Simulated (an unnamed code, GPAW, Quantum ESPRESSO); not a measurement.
# Bands by layer and vacuum level of the (010) face of P (16-atom slab), part 6 of 7

Wanted: the bands by layer, the work function or ionisation potential, and valence spectra of the (010) face of P (16-atom slab).

What experiments report for this system:
- Relaxation, buckling: height difference between P1 and P2 top surface atoms: 0.05 Å (photoelectron diffraction; cleaved commercial single crystal in vacuum; uncertainty equals the value, consistent with zero; only subtle R-factor improvement, several local minima). “Surface Structure Determination of Black Phosphorus Using Photoelectron Diffraction”, 2015, arxiv:1511.02668.

unnamed code, Quantum ESPRESSO 7.5 and GPAW 26.7.0; DFT, PBEsol, plane-wave PAW, default files, scalar-relativistic (the session's first sound run).

So far, work function, upper face (eV): step 3 (relaxing the atoms, PBEsol) 4.46; step 4 (bands by layer, PBEsol) 4.42; step 6 (Quantum ESPRESSO: planar potential) 4.42.

### 9. The same cell in GPAW

This step: DFT, PBEsol, PAW datasets of GPAW, plane waves, scalar-relativistic (GPAW 26.7.0).

GPAW, with its own PAW datasets and plane waves, is a further check on the main run's cell.

Contents of run.py:

```python
import json
import numpy as np
from ase import Atoms
from ase.parallel import paropen
from gpaw import GPAW, PW, FermiDirac, Mixer, MixerDif, setup_paths

setup_paths.insert(0, '.')
atoms = Atoms(['P', 'P', 'P', 'P', 'P', 'P', 'P', 'P', 'P', 'P', 'P', 'P', 'P', 'P', 'P', 'P'],
              cell=[[3.3164, 0.0, 0.0], [0.0, 4.3793, 0.0], [0.0, 0.0, 30.856768]],
              scaled_positions=[[1.0, 0.919074, 0.786055], [0.5, 0.580926, 0.786055], [0.5, 0.41989, 0.716996], [1.0, 0.08011, 0.716996], [0.5, 0.919864, 0.619653], [1.0, 0.580136, 0.619653], [1.0, 0.41932, 0.550414], [0.5, 0.08068, 0.550414], [1.0, 0.91932, 0.449586], [0.5, 0.58068, 0.449586], [0.5, 0.419864, 0.380347], [1.0, 0.080136, 0.380347], [0.5, 0.91989, 0.283004], [1.0, 0.58011, 0.283004], [1.0, 0.419074, 0.213945], [0.5, 0.080926, 0.213945]],
              pbc=(True, True, True))
params = dict(mode=PW(420),
              xc='PBEsol',
              kpts={'size': (8, 6, 1), 'gamma': True},
              occupations=FermiDirac(0.02),
              nbands=-17,
              maxiter=200,
              txt='gs.txt',
              mixer=Mixer(0.05, 8, 80))
atoms.calc = calc = GPAW(**params)
atoms.get_potential_energy()
ef = calc.get_fermi_level()
nk, ns = len(calc.get_ibz_k_points()), calc.get_number_of_spins()
out = dict(free=atoms.get_potential_energy(force_consistent=True), ef=ef, nel=calc.get_number_of_electrons(), cell=atoms.cell[:], frac=atoms.get_scaled_positions(wrap=False),
           eig=[[calc.get_eigenvalues(k, s) for k in range(nk)] for s in range(ns)], forces=atoms.get_forces(apply_constraint=False))
out['v'] = calc.get_electrostatic_potential().mean(axis=(0, 1))
out['site_potential'] = calc.get_atomic_electrostatic_potentials()
dos = calc.dos(shift_fermi_level=False)
e = ef + np.arange(-30, 12, 0.05)
out['e'], out['dos'] = e - ef, dos.raw_dos(e, width=0.12)
kpts = [[0.5, 0.0, 0.0], [0.45, 0.0, 0.0], [0.4, 0.0, 0.0], [0.35, 0.0, 0.0], ..., [0.5, 0.0625, 0.0]]  # list cut here
bands = calc.fixed_density(kpts=kpts, symmetry='off', txt='bands.txt', convergence={'bands': -4})
out['band_e'] = [[bands.get_eigenvalues(k, s) for k in range(len(kpts))] for s in range(ns)]
bands.write('bands.gpw', mode='all')
with paropen('out.json', 'w') as f:
    json.dump(out, f, default=lambda a: a.tolist())
```

Command:

```
$ gpaw-setup -f PBEsol P > setup.log
$ OMP_NUM_THREADS=1 mpirun -n 8 gpaw python run.py > run.log
```

Numbers of over 12 decimals in the logs are rounded to 6 here.

What it wrote:

```text
__  _  _
 | _ |_)|_||  |
 |__||  | ||/\| - 26.7.0

units:  Angstrom and eV
cores:  8
OpenMP: True

Versions:

Paths:

Git-hashes:

OMP_NUM_THREADS: 1

Environment variables:
  GPAW_CPUPY:          False
  GPAW_DEBUG:          False
  GPAW_MPI_BACKEND:    cgpaw
  GPAW_MPI_OPTIONS:    None
  GPAW_NO_C_EXTENSION: False
  GPAW_NO_GPU_MPI:     False
  GPAW_TRACE:          False
  GPAW_USE_GPUS:       False

Input parameters:
  mode=PW(ecut=420.0),
  kpts=MonkhorstPack(size=(8, 6, 1), gamma=True),
  maxiter=200,
  mixer=Pulay(name='pulay', nmaxold=8, beta=0.05, weight=80, sigma=0.015, g_ss=None),
  nbands=-17,
  occupations=Occupations(name='fermi-dirac', width=0.02, fixmagmom=False),
  xc=XC(name='PBEsol')

Diagonalizing LCAO Hamiltonian
Converting LCAO to pw mode
    .-------.
   /|       |
  / |       |
 *  |       |
 |  |       |
 |  |       |
 |  |       |
 |  |       |
 |  P       |
 |  |  P    |
 |  |       |
 |  |       |
 |  | P     |
 |  |       |
 P  |       |
 |  |   P   |
 | P|       |
 |  |       |
 |  |       |
 |P |       |
 |  |P      |
 |  P       |
 |  |  P    |
 |  |       |
 |  |       |
 |  | P     |
 P  |       |
 |  |   P   |
 |  |       |
 | P|       |
 |  |       |
 |  |       |
 |P |       |
 |  |P      |
 |  |       |
 |  |       |
 |  |       |
 |  |       |
 |  .-------.
 | /       /
 |/       /
 *-------*

Atoms  # Å, Bohr magnetons
|    | symbol |        x |        y |         z |    initial magnetic moments |
|----|--------|----------|----------|-----------|-----------------------------|
|  0 |      P | 3.316400 | 4.024901 | 24.255117 | ( 0.0000,  0.0000,  0.0000) |
|  1 |      P | 1.658200 | 2.544049 | 24.255117 | ( 0.0000,  0.0000,  0.0000) |
|  2 |      P | 1.658200 | 1.838824 | 22.124179 | ( 0.0000,  0.0000,  0.0000) |
|  3 |      P | 3.316400 | 0.350826 | 22.124179 | ( 0.0000,  0.0000,  0.0000) |
|  4 |      P | 1.658200 | 4.028360 | 19.120489 | ( 0.0000,  0.0000,  0.0000) |
|  5 |      P | 3.316400 | 2.540590 | 19.120489 | ( 0.0000,  0.0000,  0.0000) |
|  6 |      P | 3.316400 | 1.836328 | 16.983997 | ( 0.0000,  0.0000,  0.0000) |
|  7 |      P | 1.658200 | 0.353322 | 16.983997 | ( 0.0000,  0.0000,  0.0000) |
|  8 |      P | 3.316400 | 4.025978 | 13.872771 | ( 0.0000,  0.0000,  0.0000) |
|  9 |      P | 1.658200 | 2.542972 | 13.872771 | ( 0.0000,  0.0000,  0.0000) |
| 10 |      P | 1.658200 | 1.838710 | 11.736279 | ( 0.0000,  0.0000,  0.0000) |
| 11 |      P | 3.316400 | 0.350940 | 11.736279 | ( 0.0000,  0.0000,  0.0000) |
| 12 |      P | 1.658200 | 4.028474 |  8.732589 | ( 0.0000,  0.0000,  0.0000) |
| 13 |      P | 3.316400 | 2.540476 |  8.732589 | ( 0.0000,  0.0000,  0.0000) |
| 14 |      P | 3.316400 | 1.835251 |  6.601651 | ( 0.0000,  0.0000,  0.0000) |
| 15 |      P | 1.658200 | 0.354399 |  6.601651 | ( 0.0000,  0.0000,  0.0000) |

Unit cell  # Å
| periodic |        x |        y |         z |   lengths |    angles |
|----------|----------|----------|-----------|-----------|-----------|
|      yes | 3.316400 | 0.000000 |  0.000000 |  3.316400 | 90.000000 |
|      yes | 0.000000 | 4.379300 |  0.000000 |  4.379300 | 90.000000 |
|      yes | 0.000000 | 0.000000 | 30.856768 | 30.856768 | 90.000000 |

Number of symmetries: 2
Symmetry operations  # r_c * U_cc + t_c -> r_c
|   | kind |            matrix            |
|---|------|------------------------------|
| 0 |  E   |  1, 0, 0,  0, 1, 0,  0, 0, 1 |
| 1 |  σ   | -1, 0, 0,  0, 1, 0,  0, 0, 1 |

BZ-sampling:
  Number of BZ points: 48
  Number of IBZ points: 20

  Monkhorst-Pack size: [8, 6, 1]
  Monkhorst-Pack shift: [0.0625, 0.083333, 0.0]

K-points  # in reciprocal-cell coordinates
|     |                                coordinates |     weight |
|-----|--------------------------------------------|------------|
|   0 | (  0.00000000,   0.00000000,   0.00000000) | 0.02083333 |
|   1 | (  0.00000000,   0.16666667,   0.00000000) | 0.04166667 |
|   2 | (  0.00000000,   0.33333333,   0.00000000) | 0.04166667 |
|   3 | (  0.00000000,   0.50000000,   0.00000000) | 0.02083333 |
|   4 | (  0.12500000,   0.00000000,   0.00000000) | 0.04166667 |
|   5 | (  0.12500000,   0.16666667,   0.00000000) | 0.08333333 |
|   6 | (  0.12500000,   0.33333333,   0.00000000) | 0.08333333 |
|   7 | (  0.12500000,   0.50000000,   0.00000000) | 0.04166667 |
|   8 | (  0.25000000,   0.00000000,   0.00000000) | 0.04166667 |
|   9 | (  0.25000000,   0.16666667,   0.00000000) | 0.08333333 |
| ... |                                            |            |
|  19 | (  0.50000000,   0.50000000,   0.00000000) | 0.02083333 |

Plane wave coefficients: 8807
Cutoff: 420.0 eV

Spin-components: 1 (collinear spins)
Bands:           57
Projectors:      80
Spin-degeneracy: 2
Datatype:        complex128

  Storage: CPU
  Wave functions: 160_639_680 bytes (20_079_960 per core)
  Projectors: 84_547_200 bytes (10_568_400 per core)

Parallelization:
  kpt:    4
  domain: 2
  band:   1

Density:
  Valence electrons: 80.0
  Components: 1
  Grid points: [ 16  21 147]
  Charge: 0.0  # |e|

Potential:
  Grid points: [ 16  21 147]

species:
  P:
    name:    Phosphorus
    Z:       15.0
    valence: 5
    core:    10
    charge:  0.0  # [|e|]
    compensation charges:
      type: gauss
      rc: 0.30  # [Å]
      lmax: 2
    cutoffs:
      filter: 1.69  # [Å]
      core: 1.81  # [Å]
    projectors
    | kind |    occ | energy [eV] | rcut [Å] |
    |------|--------|-------------|----------|
    |   3s |  2.000 |     -13.916 |    0.953 |
    |   3p |  3.000 |      -5.479 |    0.953 |
    |    s |        |      13.296 |    0.953 |
    |    p |        |      21.732 |    0.953 |
    |    d |        |       0.000 |    0.953 |

    Using partial waves for P as LCAO basis

Reference energy: -148590.267886  # eV

eigensolver:
  PPCG
  Converge bands: occupied
  niter=2

density mixing:
  Pulay-Mixer
  Linear mixing parameters: 0.05
  Old densities: 8
  Fourier metric: weight=80, sigma=0.015

occupation numbers:
  Fermi-Dirac:
    width: 0.0200  # eV

poisson solver:
  ecut: 3360.0  # eV

xc functional:
  name: PBEsol with 2 nearest neighbor stencil

convergence criteria:
- Maximum [total energy] change in last 3 cyles: 0.0005 eV / valence electron
- Maximum integral of absolute [dens]ity change: 0.0001 electrons / valence electron
- Maximum integral of absolute [eigenst]ate change: 4e-08 eV^2 / valence electron
maximum number of iterations: 200

SCF iterations
|iter     |      energy | eigst |  dens |
|---------|-------------|-------|-------|
|iter:   1|  -91.541187 | +0.20 |       |
|iter:   2|  -91.861932 | -1.47 | -1.02 |
|iter:   3|  -91.673749 | -2.80 | -1.05 |
|iter:   4|  -91.352610 | -2.28 | -1.14 |
|iter:   5|  -91.346986 | -3.44 | -1.93 |
|iter:   6|  -91.340335c| -3.76 | -1.96 |
|iter:   7|  -91.336619c| -4.28 | -2.21 |
|iter:   8|  -91.336035c| -4.47 | -2.35 |
|iter:   9|  -91.335723c| -5.54 | -2.68 |
|iter:  10|  -91.335246c| -4.86 | -2.76 |
|iter:  11|  -91.335229c| -5.70 | -3.14 |
|iter:  12|  -91.335181c| -5.80 | -3.16 |
|iter:  13|  -91.335179c| -6.64 | -3.81 |
|iter:  14|  -91.335182c| -7.38 | -3.87 |
|iter:  15|  -91.335181c| -7.60c| -3.94 |
|iter:  16|  -91.335181c| -8.01c| -4.29c|

Converged in 16 steps
Energy contributions relative to reference atoms: (reference = -148590.267886)

Energy contributions:
  Kinetic:          90.020904
  Coulomb:         -86.454185
  Zero:             -0.330789
  External:          0.000000
  Xc:              -94.570593
  Entropy:          -0.001036
  Spinorbit:         0.000000
  ----------------------------
  Free energy:     -91.335699
  Extrapolated:    -91.335181

dipole moment: (-71.932792, 0.000025, 0.000176)  # |e|*Ang

Fermi level: 3.104
Eigenvalues  # (at kpt = [0.000, 0.000, 0.000])
| band index |      eig [eV] | occ [0-2] |
|------------|---------------|-----------|
|          0 |       -12.830 |     2.000 |
|        ... |               |           |
|         32 |         0.641 |     2.000 |
|         33 |         0.729 |     2.000 |
|         34 |         0.778 |     2.000 |
|         35 |         1.135 |     2.000 |
|         36 |         1.758 |     2.000 |
|         37 |         2.197 |     2.000 |
|         38 |         2.817 |     2.000 |
|         39 |         3.078 |     1.587 |
|         40 |         3.221 |     0.006 |
|         41 |         3.540 |     0.000 |
|         42 |         3.628 |     0.000 |
|         43 |         3.740 |     0.000 |
|         44 |         3.794 |     0.000 |
|         45 |         3.879 |     0.000 |
|         46 |         3.927 |     0.000 |
|         47 |         4.039 |     0.000 |
|        ... |               |           |
|         56 |         6.907 |     0.000 |

Gap: 0.072 eV
Transition (v -> c):
  (s=0, k=0, n=39, [0.00, 0.00, 0.00]) -> (s=0, k=12, n=40, [0.38, 0.00, 0.00])
Direct/indirect transitions are different
Direct gap: 0.143 eV
Transition at: (s=0, k=0, n=39, [0.00, 0.00, 0.00])

Forces  # eV/Ang
|       x |        y |        z |
|---------|----------|----------|
| 0.00000 |  0.03102 |  0.03470 |  # P    0
| 0.00000 | -0.03101 |  0.03470 |  # P    1
| 0.00000 |  0.04926 | -0.03188 |  # P    2
| 0.00000 | -0.04927 | -0.03187 |  # P    3
| 0.00000 |  0.04026 |  0.04565 |  # P    4
| 0.00000 | -0.04028 |  0.04564 |  # P    5
| 0.00000 |  0.09020 | -0.07737 |  # P    6
| 0.00000 | -0.09018 | -0.07737 |  # P    7
| 0.00000 |  0.09020 |  0.07738 |  # P    8
| 0.00000 | -0.09019 |  0.07737 |  # P    9
| 0.00000 |  0.04027 | -0.04566 |  # P   10
| 0.00000 | -0.04027 | -0.04565 |  # P   11
| 0.00000 |  0.04926 |  0.03188 |  # P   12
| 0.00000 | -0.04928 |  0.03188 |  # P   13
| 0.00000 |  0.03103 | -0.03469 |  # P   14
| 0.00000 | -0.03100 | -0.03470 |  # P   15

  Init:     0.970  # ╸
  Forces:   0.479  #

Max RSS: 337.031  # MiB
```

Hardware: 8 MPI ranks of Arm Neoverse V2, shared host.

Numbers from this step:

```yaml
free_energy: -91.3357 eV
fermi_energy: 3.104 eV
work_function_upper_face: 4.422 eV
work_function_lower_face: 4.422 eV
```

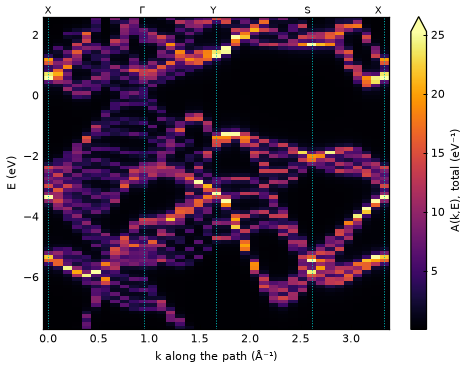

A(k,E), total over k along the path and E. Zero: top of the filled bands on the mesh.

Peaks of A(k,E) at the labelled points: for each region the eleven nearest the zero at most, each over 6 % of that point's highest, and the highest may be left out; weight and spread sum the levels within three half widths or 0.3 eV, so near peaks share levels. Peaks of the spectral function, the first 40 of 116 rows:

```tsv
point	weight on	E (eV)	A (1/eV)	weight near the peak	rms spread of levels (eV)
X	total	-5.31	26.68	8	0.083
X	total	-3.39	32.94	8	0.04
X	total	-3.33	33.58	8	0.04
X	total	-3.01	14.7	4	0.104
X	total	-2.81	14.22	6	0.184
X	total	-2.55	14.26	6	0.175
X	total	-2.37	13.91	4	0.092
X	total	0.57	25.77	8	0.064
X	total	0.65	25.97	8	0.064
X	total	1.05	15.71	5	0.068
X	total	1.19	19.55	5	0.068
X	top	-5.31	8.739	1.993	0.065
X	top	-3.33	11.68	1.908	0.02
X	top	-3.01	2.494	0.926	0.097
X	top	-2.81	4.314	1.682	0.171
X	top	-2.55	5.122	1.77	0.162
X	top	-2.37	2.882	1.144	0.087
X	top	0.69	7.869	1.882	0.06
X	top	1.19	5.701	1.083	0.049
X	middle	-5.49	10	3.167	0.085
X	middle	-5.41	8.728	3.167	0.085
X	middle	-5.29	7.361	3.167	0.085
X	middle	-3.41	17.56	3.088	0.027
X	middle	-3.01	6.264	1.509	0.102
X	middle	-2.81	4.444	1.731	0.155
X	middle	-2.55	2.067	1.66	0.197
X	middle	-2.37	5.423	1.041	0.075
X	middle	0.57	13.1	3.117	0.052
X	middle	1.05	6.988	1.861	0.07
X	middle	1.19	6.172	1.861	0.07
Γ	total	-1.31	6.54	1	0
Γ	total	-0.87	6.496	1	0
Γ	total	-0.25	6.802	2	0.13
Γ	total	0.01	7.56	3	0.167
Γ	total	0.15	7.606	2	0.071
Γ	total	0.47	9.277	4	0.098
Γ	total	0.55	10.26	5	0.12
Γ	total	0.71	13.04	7	0.16
Γ	total	0.81	13.27	6	0.133
Γ	total	0.95	8.675	5	0.104
```

The planar mean, electrostatic potential oscillates, so the rows of the table below give means over windows of 2.62 Å about each position, cut where the curve ends. Its maxima inside the range that stand out by 2 % of the span (Å: eV): 7.7: -0.835, 10.2: 3.09, 12.8: -0.860, 15.4: 3.32, 18.1: -0.860, 20.7: 3.09, 23.2: -0.835. Its minima: 6.6: -20.9, 8.7: -21.0, 11.8: -21.0, 13.9: -21.0, 17.0: -21.0, 19.1: -21.0, 22.1: -21.0, 24.2: -20.9.

From the Fermi level. Table of planar mean, electrostatic potential by z; means over each step:

```tsv
z (Å)	planar mean, electrostatic potential (eV)
1.31	4.42
3.93	4.29
6.55	-6.91
9.17	-6.37
11.79	-7.22
14.41	-6.14
17.03	-7.19
19.65	-6.23
22.27	-7.41
24.89	-5.63
27.51	4.40
30.13	4.42
```

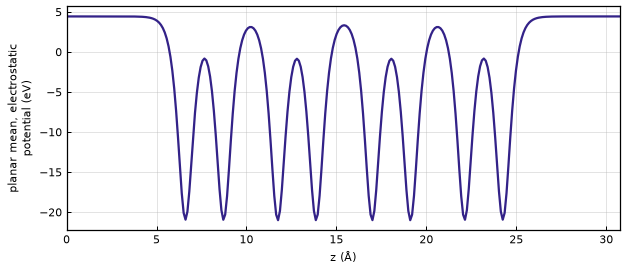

Planar mean, electrostatic potential against z.

The DOS has structure finer than the step of the table below, so its rows give means over 1 eV, whole bins alone (the curve runs from -17.2 to 0.83 eV). Peaks (eV: height): -13.1: 8.81, -9.8: 8.77, -5.8: 11.9, -4.0: 12.8, -3.6: 11.4, -2.4: 9.73, -1.9: 13.0.

DOS against E, zero at the top of the filled bands on the mesh; means over each step:

```tsv
E (eV)	DOS (states/eV/cell)
-16	0.924
-15	3.05
-14	4.32
-13	5.42
-12	2.32
-11	1.45
-10	6.96
-9	3.26
-8	1.80
-7	3.74
-6	8.35
-5	7.50
-4	9.56
-3	7.72
-2	9.51
-1	3.86
0	1.29
```

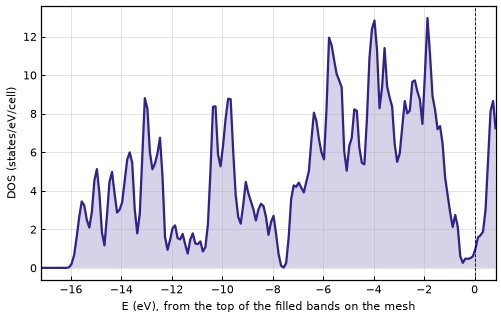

DOS against E.

Levels are drawn here with a half width of 0.05 eV, so heights of A(k,E) don't compare between steps with other widths.

(Part 6 of 7 ends here.)

[Logs are printed without paths, hosts, clocks, repeated set-up lines and the standing remarks that a program may print on its own settings, such as how far it seeks lower states.]

[Hosts, paths, dates, database ids (printed as entryN), source tags and the programs' standing remarks are cut or masked in the printed files.]

[Maps of the electrostatic potential energy from the unnamed code leave out the sawtooth potential of an applied field or a dipole correction, so their vacuum need not be flat; work functions include it.]
